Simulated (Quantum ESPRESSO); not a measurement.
# KMnAs: which magnetic order is lowest

Aim: find out which collinear order of KMnAs costs least.

Main program and level: Quantum ESPRESSO 7.5; PBEsol; plane waves with GBRV 1.5 PBEsol potentials, no spin-orbit coupling.

## 1. Starting point

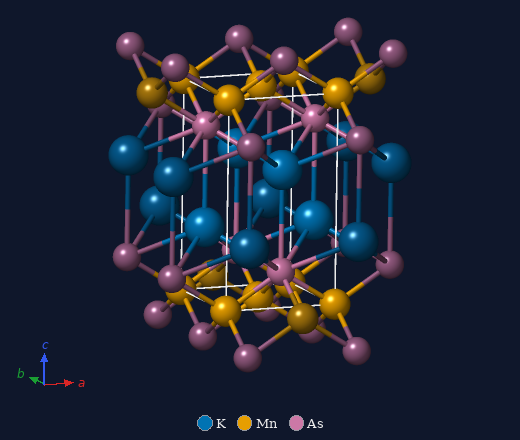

The starting structure, seen slightly off an axis (potassium blue, manganese orange, arsenic pink). Some periodic images of atoms are drawn too.

As a file:

```cif
data_structure
_symmetry_space_group_name_H-M 'P 1'
_symmetry_Int_Tables_number 1
_cell_length_a 4.3719
_cell_length_b 4.3719
_cell_length_c 7.9746
_cell_angle_alpha 90.000
_cell_angle_beta 90.000
_cell_angle_gamma 90.000
_cell_volume 152.42
loop_
_atom_site_label
_atom_site_type_symbol
_atom_site_fract_x
_atom_site_fract_y
_atom_site_fract_z
_atom_site_occupancy
K1 K 0.50000 0.00000 0.65286 1
K2 K 0.00000 0.50000 0.34714 1
Mn3 Mn 0.50000 0.50000 0.00000 1
Mn4 Mn 0.00000 0.00000 0.00000 1
As5 As 0.50000 0.00000 0.17073 1
As6 As 0.00000 0.50000 0.82927 1
```

The cell comes from Materials Project 2023-11-01, a database of computed structures, and need not be the stable phase.

## 2. Run 1, typed as ferro ++

The signs are those of the starting moments on the seeded atoms, the atoms that are given a moment.

The input, pw.in:

```
&CONTROL
  calculation = 'scf'
  prefix = 'pwscf'
  outdir = './tmp'
  pseudo_dir = './pseudo'
  disk_io = 'nowf'
/
&SYSTEM
  ibrav = 0
  celldm(1) = 8
  nat = 6
  ntyp = 3
  ecutwfc = 40
  ecutrho = 280
  nbnd = 43
  occupations = 'smearing'
  smearing = 'fd'
  degauss = 0.00367493
  nspin = 2
  starting_magnetization(1) = 0
  starting_magnetization(2) = 0.2333
  starting_magnetization(3) = 0
/
&ELECTRONS
  conv_thr = 1.2d-08
  electron_maxstep = 150
  mixing_beta = 0.3
/
ATOMIC_SPECIES
K      39.0983 k_pbesol_v1.4.uspp.F.UPF
Mn     54.9380 mn_pbesol_v1.5.uspp.F.UPF
As     74.9216 as_pbesol_v1.uspp.F.UPF
CELL_PARAMETERS alat
   1.0327039104112    0.0000000000000    0.0000000000000
   0.0000000000000    1.0327039104112    0.0000000000000
   0.0000000000000    0.0000000000000    1.8837335668688
ATOMIC_POSITIONS crystal
K       0.5000000000    0.0000000000    0.6528580000
K       0.0000000000    0.5000000000    0.3471420000
Mn      0.5000000000    0.5000000000    0.0000000000
Mn      0.0000000000    0.0000000000    0.0000000000
As      0.5000000000    0.0000000000    0.1707350000
As      0.0000000000    0.5000000000    0.8292650000
K_POINTS automatic
8 8 6 0 0 0
```

Run with:

```bash
$ OMP_NUM_THREADS=1 mpirun -n 4 pw.x -nk 4 -in pw.in > pw.out
```

Output:

```text
Program PWSCF v.7.5 starts

     Message from routine setup:
     using ibrav=0 with symmetry is DISCOURAGED, use correct ibrav instead

     K-points division:     npool     =       4
     Subspace diagonalization in iterative solution of the eigenvalue problem:

     G-vector sticks info
     --------------------
     sticks:   dense  smooth     PW     G-vecs:    dense   smooth      PW
     Sum        1517     869    261                81277    35145    5693

     Using Slab Decomposition

     bravais-lattice index     =            0
     lattice parameter (alat)  =       8.0000  a.u.
     unit-cell volume          =    1028.5871 (a.u.)^3
     number of atoms/cell      =            6
     number of atomic types    =            3
     number of electrons       =        58.00
     number of Kohn-Sham states=           43
     kinetic-energy cutoff     =      40.0000  Ry
     charge density cutoff     =     280.0000  Ry
     scf convergence threshold =      1.2E-08
     mixing beta               =       0.3000
     number of iterations used =            8  plain     mixing
     Exchange-correlation= SLA  PW   PSX  PSC
                           (   1   4  10   8   0   0   0)

     celldm(1)=   8.000000  celldm(2)=   0.000000  celldm(3)=   0.000000
     celldm(4)=   0.000000  celldm(5)=   0.000000  celldm(6)=   0.000000

     crystal axes: (cart. coord. in units of alat)
               a(1) = (   1.032704   0.000000   0.000000 )
               a(2) = (   0.000000   1.032704   0.000000 )
               a(3) = (   0.000000   0.000000   1.883734 )

     reciprocal axes: (cart. coord. in units 2 pi/alat)
               b(1) = (  0.968332  0.000000  0.000000 )
               b(2) = (  0.000000  0.968332  0.000000 )
               b(3) = (  0.000000  0.000000  0.530861 )

     PseudoPot. # 1 for K  read from file:
     k_pbesol_v1.4.uspp.F.UPF
     Pseudo is Ultrasoft + core correction, Zval =  9.0
     Generated by new atomic code, or converted to UPF format
     Using radial grid of  841 points,  6 beta functions with:
                l(1) =   0
                l(2) =   0
                l(3) =   1
                l(4) =   1
                l(5) =   2
                l(6) =   2
     Q(r) pseudized with  6 coefficients,  rinner =    1.500   1.500   1.500
                                                       1.500   1.500

     PseudoPot. # 2 for Mn read from file:
     mn_pbesol_v1.5.uspp.F.UPF
     Pseudo is Ultrasoft + core correction, Zval = 15.0
     Generated by new atomic code, or converted to UPF format
     Using radial grid of  859 points,  6 beta functions with:
                l(1) =   0
                l(2) =   0
                l(3) =   1
                l(4) =   1
                l(5) =   2
                l(6) =   2
     Q(r) pseudized with  8 coefficients,  rinner =    0.950   0.950   0.950
                                                       0.950   0.950

     PseudoPot. # 3 for As read from file:
     as_pbesol_v1.uspp.F.UPF
     Pseudo is Ultrasoft + core correction, Zval =  5.0
     Generated by new atomic code, or converted to UPF format
     Using radial grid of  875 points,  6 beta functions with:
                l(1) =   0
                l(2) =   0
                l(3) =   1
                l(4) =   1
                l(5) =   2
                l(6) =   2
     Q(r) pseudized with  8 coefficients,  rinner =    1.300   1.300   1.300
                                                       1.300   1.300

     atomic species   valence    mass     pseudopotential
     K                 9.00    39.09830     K ( 1.00)
     Mn               15.00    54.93800     Mn( 1.00)
     As                5.00    74.92160     As( 1.00)

     Starting magnetic structure
     atomic species   magnetization
     K               0.000
     Mn              0.233
     As              0.000

     16 Sym. Ops., with inversion, found ( 8 have fractional translation)

   Cartesian axes

     site n.     atom                  positions (alat units)
         1        K      tau(   1) = (   0.5163520   0.0000000   1.2298105  )
         2        K      tau(   2) = (   0.0000000   0.5163520   0.6539230  )
         3        Mn     tau(   3) = (   0.5163520   0.5163520   0.0000000  )
         4        Mn     tau(   4) = (   0.0000000   0.0000000   0.0000000  )
         5        As     tau(   5) = (   0.5163520   0.0000000   0.3216193  )
         6        As     tau(   6) = (   0.0000000   0.5163520   1.5621143  )

     number of k points=    60  Fermi-Dirac smearing, width (Ry)=  0.0037
                       cart. coord. in units 2pi/alat
        k(    1) = (   0.0000000   0.0000000   0.0000000), wk =   0.0026042
        k(    2) = (   0.0000000   0.0000000   0.0884768), wk =   0.0052083
        k(    3) = (   0.0000000   0.0000000   0.1769535), wk =   0.0052083
        k(    4) = (   0.0000000   0.0000000  -0.2654303), wk =   0.0026042
        k(    5) = (   0.0000000   0.1210415   0.0000000), wk =   0.0104167
        [... 55 further k-points ...]

     Dense  grid:    81277 G-vectors     FFT dimensions: (  48,  48,  81)

     Smooth grid:    35145 G-vectors     FFT dimensions: (  36,  36,  64)

     Check: negative core charge=   -0.000018
     Generating pointlists ...
     new r_m :   0.3309 (alat units)  2.6475 (a.u.) for type    1
     new r_m :   0.2509 (alat units)  2.0075 (a.u.) for type    2
     new r_m :   0.2509 (alat units)  2.0075 (a.u.) for type    3

     Initial potential from superposition of free atoms

     starting charge      55.9920, renormalised to      58.0000
     Starting wfcs are   50 randomized atomic wfcs

     Self-consistent Calculation

     iteration #  1     ecut=    40.00 Ry     beta= 0.30
     Davidson diagonalization with overlap
     ethr =  1.00E-02,  avg # of iterations =  6.3

     total energy              =    -612.01767711 Ry
     estimated scf accuracy    <      11.01326315 Ry

     total magnetization       =     4.90 Bohr mag/cell
     absolute magnetization    =     5.06 Bohr mag/cell

     iteration #  2     ecut=    40.00 Ry     beta= 0.30
     Davidson diagonalization with overlap
     ethr =  1.00E-02,  avg # of iterations =  3.5

     total energy              =    -613.37124185 Ry
     estimated scf accuracy    <      34.81614061 Ry

     total magnetization       =     0.74 Bohr mag/cell
     absolute magnetization    =     0.76 Bohr mag/cell

     iteration #  3     ecut=    40.00 Ry     beta= 0.30
     Davidson diagonalization with overlap
     ethr =  1.00E-02,  avg # of iterations =  2.0

     total energy              =    -616.01064098 Ry
     estimated scf accuracy    <       0.43080109 Ry

     total magnetization       =     6.42 Bohr mag/cell
     absolute magnetization    =     6.68 Bohr mag/cell

     [... further iterations left out ...]

     iteration # 12     ecut=    40.00 Ry     beta= 0.30
     Davidson diagonalization with overlap
     ethr =  7.66E-09,  avg # of iterations =  8.0

     negative rho (up, down):  0.000E+00 3.362E-04

     total energy              =    -616.04026018 Ry
     estimated scf accuracy    <       0.00000387 Ry

     total magnetization       =     8.19 Bohr mag/cell
     absolute magnetization    =     8.50 Bohr mag/cell

     iteration # 13     ecut=    40.00 Ry     beta= 0.30
     Davidson diagonalization with overlap
     ethr =  6.67E-09,  avg # of iterations =  2.6

     negative rho (up, down):  0.000E+00 3.362E-04

     total energy              =    -616.04026144 Ry
     estimated scf accuracy    <       0.00000066 Ry

     total magnetization       =     8.18 Bohr mag/cell
     absolute magnetization    =     8.50 Bohr mag/cell

     iteration # 14     ecut=    40.00 Ry     beta= 0.30
     Davidson diagonalization with overlap
     ethr =  1.14E-09,  avg # of iterations =  5.3

     negative rho (up, down):  0.000E+00 3.360E-04

     total energy              =    -616.04026167 Ry
     estimated scf accuracy    <       0.00000006 Ry

     total magnetization       =     8.18 Bohr mag/cell
     absolute magnetization    =     8.50 Bohr mag/cell

     iteration # 15     ecut=    40.00 Ry     beta= 0.30
     Davidson diagonalization with overlap
     ethr =  9.98E-11,  avg # of iterations =  7.1

     negative rho (up, down):  0.000E+00 3.363E-04

     Magnetic moment per site  (integrated on atomic sphere of radius R)
     atom   1 (R=0.331)  charge=  8.0683  magn=  0.0410
     atom   2 (R=0.331)  charge=  8.0683  magn=  0.0410
     atom   3 (R=0.251)  charge= 13.2722  magn=  3.6519
     atom   4 (R=0.251)  charge= 13.2722  magn=  3.6519
     atom   5 (R=0.251)  charge=  3.0030  magn= -0.0495
     atom   6 (R=0.251)  charge=  3.0030  magn= -0.0495

     End of self-consistent calculation

     Number of k-points >= 100: set verbosity='high' to print the bands.

     the Fermi energy is     7.1326 ev

!    total energy              =    -616.04026175 Ry
     estimated scf accuracy    <       0.00000001 Ry
     smearing contrib. (-TS)   =      -0.00229836 Ry
     internal energy E=F+TS    =    -616.03796338 Ry

     The total energy is F=E-TS. E is the sum of the following terms:
     one-electron contribution =    -469.33309459 Ry
     hartree contribution      =     249.59896387 Ry
     xc contribution           =    -133.25157498 Ry
     ewald contribution        =    -263.05225768 Ry

     total magnetization       =     8.18 Bohr mag/cell
     absolute magnetization    =     8.50 Bohr mag/cell

     convergence has been achieved in  15 iterations

=------------------------------------------------------------------------------=
   JOB DONE.
=------------------------------------------------------------------------------=
```

The job ended after 2.9 min (4 MPI ranks of Intel Xeon at 2.70GHz, shared host; peak memory 1 GiB; 11 min of CPU time).

Spin moment in the atom's sphere by atom:

| atom | spin moment in the atom's sphere (μB) |
| --- | --- |
| K1 | 0.04 |
| K2 | 0.04 |
| Mn3 | 3.65 |
| Mn4 | 3.65 |
| As5 | -0.05 |
| As6 | -0.05 |

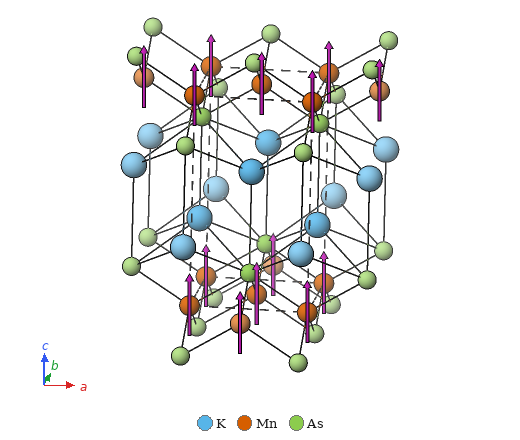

Spin moment in the atom's sphere as arrows, the longest 3.65 μB. Up and down stand for the sign. Arrows give size and sign along the axis of quantisation, drawn up and down the page. Some periodic images of atoms are drawn too.

Numbers from this step:

| Property | Result |
| --- | --- |
| smearing term TS | 0.03127 eV |
| magnetization | 8.185 μB |
| absolute magnetization | 8.5 μB |
| final state | ferromagnetic |

(Continued in part 2 of 2.)

[Logs and program files are shortened in this print: banners, set-up blocks, solver, clock and traceback lines can be left out without a mark of their own.]

[Logs are printed without paths, hosts, clocks, repeated set-up lines and the standing remarks that a program may print on its own settings, such as how far it seeks lower states.]

[Hosts, paths, dates, database ids (printed as entryN), source tags and the programs' standing remarks are cut or masked in the printed files.]

[Where a cell is said to come from a database of computed structures, the database is the Materials Project.]
